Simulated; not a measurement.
# How the magnetic order of EuSe melts

EuSe in the cubic space group Fm3̄m; a = 6.191 Å. Classical Heisenberg spins (512 of them), simulated by Monte Carlo with exchange couplings computed with PBEsol with a Hubbard term (U − J = 6.0 eV on Eu, a chosen value on which the result depends).

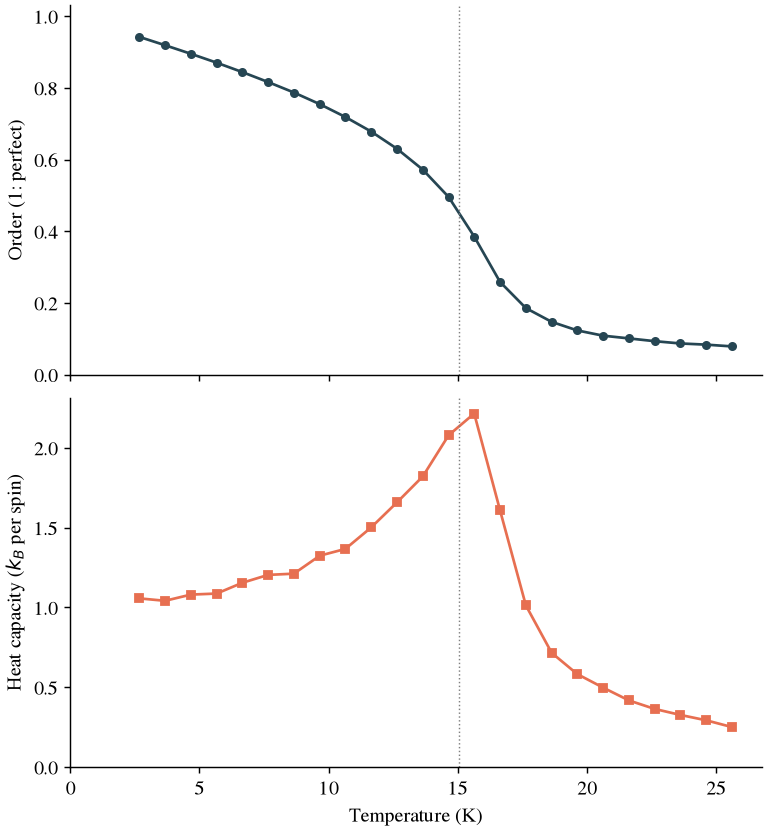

The heat capacity peaks near 15.1 K, where the ferromagnetic order breaks down; the grid of temperatures makes this uncertain by some 1.0 K. Mean-field theory with the same couplings puts the transition at 22.4 K, about 50 % higher, because it leaves out the fluctuations of neighbouring spins. Couplings and temperature belong to the order that was computed; the real material may order differently. Above the peak a little order remains because the simulated piece of crystal is finite, and the scatter of the points is statistical. Towards low temperature the heat capacity tends to one k_B per spin, not to zero: the spins are classical vectors.

Cost of the run (SCF, exchange couplings and bands, from a saved state, PBEsol+U, spin-polarised, EuSe, 2 atoms, k-mesh 8×8×8, cutoff 420 eV): 62 s of wall time on 4 threads of Intel Xeon Platinum 8488C (Sapphire Rapids), shared host. The earlier runs whose files it reads are not counted.
